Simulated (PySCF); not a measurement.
# How the numerical set-up moves the result for SbP, part 2 of 2

PySCF 2.14.0; each run moves one setting of the base script, with the edits that it forces. Earlier steps stand in the parts before.

### 6 Sto-3g (core potential off)

Run 4 changes basis set: def2-svp → sto-3g; core potential: on → off. The core potential changes with it: totals don't compare.

Input file input.py:

```python
from pyscf import gto, dft

mol = gto.M(
    atom='Sb 0 0 0; P 0 0 2.794',
    basis='sto-3g',
    charge=0,
    spin=0,
    verbose=4,
)
mf = dft.RKS(mol, xc='hse06')
mf.kernel()
mf.analyze()
print('orbital energies (hartree):', mf.mo_energy[..., max(0, mol.nelec[1]-3):mol.nelec[0]+3].round(4))
```

The run is started by

```bash
OMP_NUM_THREADS=1 python input.py
```

Output:

```text
PySCF version 2.14.0

[INPUT] verbose = 4
[INPUT] num. atoms = 2
[INPUT] num. electrons = 66
[INPUT] charge = 0
[INPUT] spin (= nelec alpha-beta = 2S) = 0
[INPUT] symmetry False subgroup None
[INPUT] Mole.unit = angstrom
[INPUT] Symbol           X                Y                Z      unit          X                Y                Z       unit  Magmom
[INPUT]  1 Sb     0.000000000000   0.000000000000   0.000000000000 AA    0.000000000000   0.000000000000   0.000000000000 Bohr   0.0
[INPUT]  2 P      0.000000000000   0.000000000000   2.794000000000 AA    0.000000000000   0.000000000000   5.279894792035 Bohr   0.0

nuclear repulsion = 144.889250663493
number of shells = 16
number of NR pGTOs = 108
number of NR cGTOs = 36
basis = sto-3g
ecp = {}

******** <class 'pyscf.dft.rks.RKS'> ********
method = RKS
initial guess = minao
damping factor = 0
level_shift factor = 0
DIIS = <class 'pyscf.scf.diis.CDIIS'>
diis_start_cycle = 1
diis_space = 8
diis_damp = 0
SCF conv_tol = 1e-09
SCF conv_tol_grad = None
SCF max_cycles = 50
direct_scf = True
direct_scf_tol = 1e-13
XC library pyscf.dft.libxc version 7.0.0
    S. Lehtola, C. Steigemann, M. J.T. Oliveira, and M. A.L. Marques.,  SoftwareX 7, 1–5 (2018)
XC functionals = hse06
    J. Heyd, G. E. Scuseria, and M. Ernzerhof.,  J. Chem. Phys. 118, 8207 (2003)
    J. Heyd, G. E. Scuseria, and M. Ernzerhof.,  J. Chem. Phys. 124, 219906 (2006)
    A. V. Krukau, O. A. Vydrov, A. F. Izmaylov, and G. E. Scuseria.,  J. Chem. Phys. 125, 224106 (2006)
radial grids:
    Treutler-Ahlrichs [JCP 102, 346 (1995); DOI:10.1063/1.469408] (M4) radial grids

becke partition: Becke, JCP 88, 2547 (1988); DOI:10.1063/1.454033
pruning grids: <function nwchem_prune>
grids dens level: 3
symmetrized grids: False
atomic radii adjust function: <function treutler_atomic_radii_adjust>
small_rho_cutoff = 0
Set gradient conv threshold to 3.16228e-05
Initial guess from minao.
tot grids = 41144
init E= -6571.90598882955
  HOMO = -0.486498099750264  LUMO = -0.278120891555251  gap/eV = 5.67023
cycle= 1 E= -6588.91745630648  delta_E=  -17  |g|= 0.983  |ddm|= 2.88
  HOMO = 0.0540347608864503  LUMO = 0.335374685982525  gap/eV = 7.65565
cycle= 2 E= -6587.73613162591  delta_E= 1.18  |g|= 0.697  |ddm|= 5.89
  HOMO = -0.0582051579766595  LUMO = 0.263504465972318  gap/eV = 8.75416
cycle= 3 E= -6588.61382720474  delta_E= -0.878  |g|= 0.853  |ddm|=    6
  HOMO = -0.0673901897907028  LUMO = 0.241599125228379  gap/eV = 8.40803
cycle= 4 E= -6588.64851571007  delta_E= -0.0347  |g|= 0.868  |ddm|= 0.0867
  HOMO = -0.0678764516854731  LUMO = 0.240129825815109  gap/eV = 8.38128
cycle= 5 E= -6588.65138129127  delta_E= -0.00287  |g|= 0.869  |ddm|= 0.0076
  HOMO = -0.085134023630746  LUMO = 0.1526167633423  gap/eV = 6.46953
cycle= 6 E= -6588.83857990999  delta_E= -0.187  |g|= 0.946  |ddm|= 0.413
  HOMO = -0.0652883819706328  LUMO = 0.0746207905154694  gap/eV = 3.80712
cycle= 7 E= -6589.20554637055  delta_E= -0.367  |g|= 1.01  |ddm|= 0.719
  HOMO = -0.0657032680366373  LUMO = 0.172870612354652  gap/eV = 6.49193
cycle= 8 E= -6588.05442497929  delta_E= 1.15  |g|= 0.839  |ddm|= 5.57
  HOMO = -0.14239185213522  LUMO = 0.058642000983273  gap/eV = 5.47041
cycle= 9 E= -6588.38073332929  delta_E= -0.326  |g|= 1.05  |ddm|= 0.681
  HOMO = -0.112423566770828  LUMO = 0.0863454454073239  gap/eV = 5.40878
cycle= 10 E= -6589.14385073777  delta_E= -0.763  |g|=    1  |ddm|= 5.33
  HOMO = -0.139800728564475  LUMO = 0.0422505378257023  gap/eV = 4.95387
cycle= 11 E= -6588.68399622633  delta_E= 0.46  |g|= 1.09  |ddm|=  5.1
  HOMO = -0.089874533110902  LUMO = 0.0282952588010301  gap/eV = 3.21556
cycle= 12 E= -6589.48354357508  delta_E= -0.8  |g|= 1.02  |ddm|=  4.8
  HOMO = -0.104346507483387  LUMO = 0.0602765676755228  gap/eV = 4.47962
cycle= 13 E= -6589.22022318522  delta_E= 0.263  |g|= 1.02  |ddm|= 0.499
  HOMO = -0.0866134337120913  LUMO = -0.00876708080512812  gap/eV = 2.11831
cycle= 14 E= -6589.80632444814  delta_E= -0.586  |g|= 0.975  |ddm|= 4.02
  HOMO = -0.0776672470360098  LUMO = -0.00884025002365551  gap/eV = 1.87288
cycle= 15 E= -6590.29958090455  delta_E= -0.493  |g|= 0.0978  |ddm|= 1.55
  HOMO = -0.0802015776104634  LUMO = -0.0102869353386121  gap/eV = 1.90247
cycle= 16 E= -6590.30327834501  delta_E= -0.0037  |g|= 0.0084  |ddm|= 0.127
  HOMO = -0.0801665888394056  LUMO = -0.0102349471794901  gap/eV = 1.90294
cycle= 17 E= -6590.30329460876  delta_E= -1.63e-05  |g|= 0.00523  |ddm|= 0.00461
  HOMO = -0.0801290919601223  LUMO = -0.0101809140398336  gap/eV = 1.90339
cycle= 18 E= -6590.30330356995  delta_E= -8.96e-06  |g|= 0.00207  |ddm|= 0.0104
  HOMO = -0.0801454245584413  LUMO = -0.0101998785125637  gap/eV = 1.90332
cycle= 19 E= -6590.30330526799  delta_E= -1.7e-06  |g|= 0.00013  |ddm|= 0.00327
  HOMO = -0.0801436934418531  LUMO = -0.01019846202459  gap/eV = 1.90331
cycle= 20 E= -6590.30330527461  delta_E= -6.62e-09  |g|= 4.88e-06  |ddm|= 0.000192
  HOMO = -0.0801437181618673  LUMO = -0.0101984862429959  gap/eV = 1.90331
cycle= 21 E= -6590.30330527462  delta_E= -1.73e-11  |g|= 1.85e-07  |ddm|= 7.16e-06
  HOMO = -0.0801437058476184  LUMO = -0.0101984689667459  gap/eV = 1.90331
Extra cycle  E= -6590.30330527461  delta_E= 9.09e-12  |g|= 2.45e-06  |ddm|= 3.83e-06
converged SCF energy = -6590.30330527461
**** SCF Summaries ****
Total Energy =                       -6590.303305274614104
Nuclear Repulsion Energy =             144.889250663493215
One-electron Energy =                -9397.358085118255985
Two-electron Energy =                 2662.165529180148951
Two-electron Coulomb Energy =         2851.404501024060664
DFT Exchange-Correlation Energy =     -189.238971843911770
HOMO-LUMO gap [eV] =                     1.903306841025762
**** MO energy ****
MO #1   energy= -1063.56591149078  occ= 2
MO #2   energy= -156.877029990578  occ= 2
MO #3   energy= -149.296629016517  occ= 2
MO #4   energy= -149.296608133414  occ= 2
MO #5   energy= -149.296608133413  occ= 2
MO #6   energy= -76.1422129525158  occ= 2
MO #7   energy= -29.495517266708   occ= 2
MO #8   energy= -26.7770879449696  occ= 2
MO #9   energy= -26.7770879449695  occ= 2
MO #10  energy= -26.777076457447   occ= 2
MO #11  energy= -18.5798911678196  occ= 2
MO #12  energy= -18.5798911286482  occ= 2
MO #13  energy= -18.5798115546135  occ= 2
MO #14  energy= -18.5798115546135  occ= 2
MO #15  energy= -18.5797914249309  occ= 2
MO #16  energy= -6.26104838512556  occ= 2
MO #17  energy= -4.5556541022932   occ= 2
MO #18  energy= -4.35243168421536  occ= 2
MO #19  energy= -4.35243168421532  occ= 2
MO #20  energy= -4.35240651568269  occ= 2
MO #21  energy= -3.38648842275886  occ= 2
MO #22  energy= -3.38648842275872  occ= 2
MO #23  energy= -3.38540051350417  occ= 2
MO #24  energy= -0.800237045550477 occ= 2
MO #25  energy= -0.800229552225087 occ= 2
MO #26  energy= -0.800125109651401 occ= 2
MO #27  energy= -0.799576476411067 occ= 2
MO #28  energy= -0.799576476411025 occ= 2
MO #29  energy= -0.464822836144198 occ= 2
MO #30  energy= -0.296959117058959 occ= 2
MO #31  energy= -0.121517264182445 occ= 2
MO #32  energy= -0.0801437058476452 occ= 2
MO #33  energy= -0.0801437058476184 occ= 2
MO #34  energy= -0.0101984689667459 occ= 0
MO #35  energy= -0.0101984689666976 occ= 0
MO #36  energy= 0.110754731945531  occ= 0
 ** Mulliken pop on meta-lowdin orthogonal AOs  **
 ** Mulliken pop  **
pop of  0 Sb 1s           2.00000
pop of  0 Sb 2s           2.00000
pop of  0 Sb 3s           1.99998
pop of  0 Sb 4s           1.99999
pop of  0 Sb 5s           1.95832
pop of  0 Sb 2px          2.00000
pop of  0 Sb 2py          2.00000
pop of  0 Sb 2pz          2.00000
pop of  0 Sb 3px          1.99998
pop of  0 Sb 3py          1.99998
pop of  0 Sb 3pz          1.99997
pop of  0 Sb 4px          1.99921
pop of  0 Sb 4py          1.99921
pop of  0 Sb 4pz          1.99929
pop of  0 Sb 5px          1.04463
pop of  0 Sb 5py          1.04463
pop of  0 Sb 5pz          1.06730
pop of  0 Sb 3dxy         2.00000
pop of  0 Sb 3dyz         2.00000
pop of  0 Sb 3dz^2        2.00000
pop of  0 Sb 3dxz         2.00000
pop of  0 Sb 3dx2-y2      2.00000
pop of  0 Sb 4dxy         2.00000
pop of  0 Sb 4dyz         1.99996
pop of  0 Sb 4dz^2        1.99916
pop of  0 Sb 4dxz         1.99996
pop of  0 Sb 4dx2-y2      2.00000
pop of  1 P 1s            2.00000
pop of  1 P 2s            1.99993
pop of  1 P 3s            1.96982
pop of  1 P 2px           1.99920
pop of  1 P 2py           1.99920
pop of  1 P 2pz           1.99877
pop of  1 P 3px           0.95701
pop of  1 P 3py           0.95701
pop of  1 P 3pz           1.00747
 ** Mulliken atomic charges  **
charge of    0Sb =     -0.11158
charge of    1P =      0.11158
Dipole moment(X, Y, Z, Debye): -0.00000,  0.00000,  1.68931
orbital energies (hartree): [-0.1215 -0.0801 -0.0801 -0.0102 -0.0102  0.1108]
```

It took 8 s on 1 thread of Arm Neoverse V1, shared host.

This run: E(SCF) = -6590.303305 Eh, μ = 1.69 D (reversed against the base).

No relativity is included for the heavy element.

### 7 Side by side

The summary covers parts 1 to 2.

| run | E(SCF) (hartree) | from base (eV) | cycles | gap (eV) | SCF dipole (D) | functions |
| --- | --- | --- | --- | --- | --- | --- |
| base | -581.295341 | 0 | 20 | 1.84 | 1.51 | 44 |
| lanl2dz | -11.826031 | not comparable | 12 | 1.90 | 1.62 | 16 |
| density fitting auto | -581.295351 | -0.0003 | 20 | 1.84 | 1.51 | 44 |
| core potential off (poor choice) | -2098.776618 | not comparable | 11 | 0.26 | 0.23 | 44 |
| sto-3g (core potential off) | -6590.303305 | not comparable | 21 | 1.90 | 1.69 | 36 |

Wall time on 1 thread of Arm Neoverse V1, shared host, start-up included: base 10 s; lanl2dz 1.7 s; density fitting auto 4.7 s; core potential off (poor choice) 4.6 s; sto-3g (core potential off) 8 s.

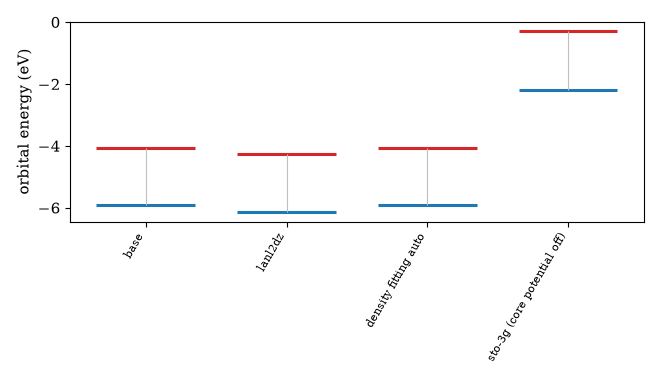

Highest filled (blue) and lowest empty (red) level of each run. Unsound runs are left out.

In words: Rows marked «poor choice» come from settings spoiled on purpose.
